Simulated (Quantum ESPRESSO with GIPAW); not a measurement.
# C₂H₈BrN: which site gives which ¹³C line

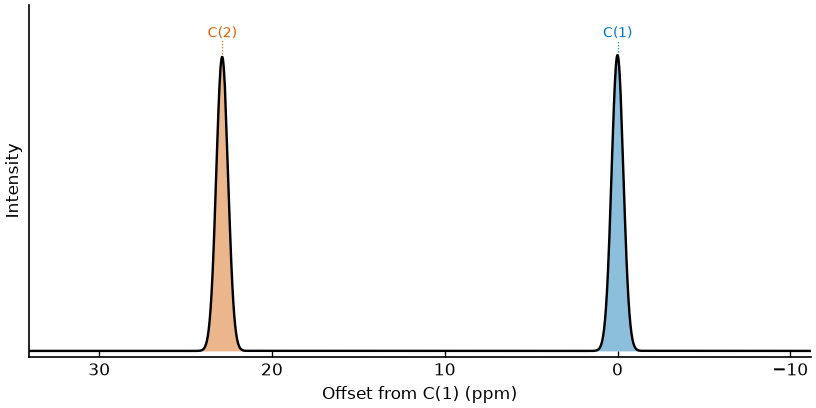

C₂H₈BrN in the monoclinic space group P2₁/m. The magnetic shielding tensors come from a GIPAW calculation (PBEsol, Quantum ESPRESSO), after the atoms had been relaxed in the given cell. The axis gives shifts against the most shielded site, C(1), without a reference compound. The spectrum is drawn from the tensors for spinning at 10 kHz in 9.4 T, with lines 0.80 ppm wide; couplings between nuclei are left out.

| site | neighbours | atoms in the computed cell | offset (ppm) |
| --- | --- | --- | --- |
| C(2) | one N, one C and two H at 1.10 to 1.51 Å | 2 | 22.9 |
| C(1) | one C and three H at 1.10 to 1.51 Å | 2 | 0.0 |

Each line's area counts the atoms of its site, here 1 : 1 from left to right. The scale runs to the left, so the line farthest to the right belongs to the most shielded site, C(1). The run says nothing on whether this crystal structure is the stable one.

Wall times in the study that this comes from, which may hold more runs than are used here (PBEsol, H8C2BrN, 24 atoms, k-mesh 4×3×2, cutoff 65 Ry), all on 4 MPI ranks of Intel Xeon Platinum 8259CL at 2.50GHz (Skylake/Cascade Lake), shared host:

| program | run | wall time |
| --- | --- | --- |
| Quantum ESPRESSO's pw.x | SCF | 90 s |
| Quantum ESPRESSO's gipaw.x | NMR shieldings | 17 min |

Each time is that of one step. Some steps read the files of earlier runs, which need not all be listed here.

[This study's Quantum ESPRESSO runs used a patched development version (8.0dev).]
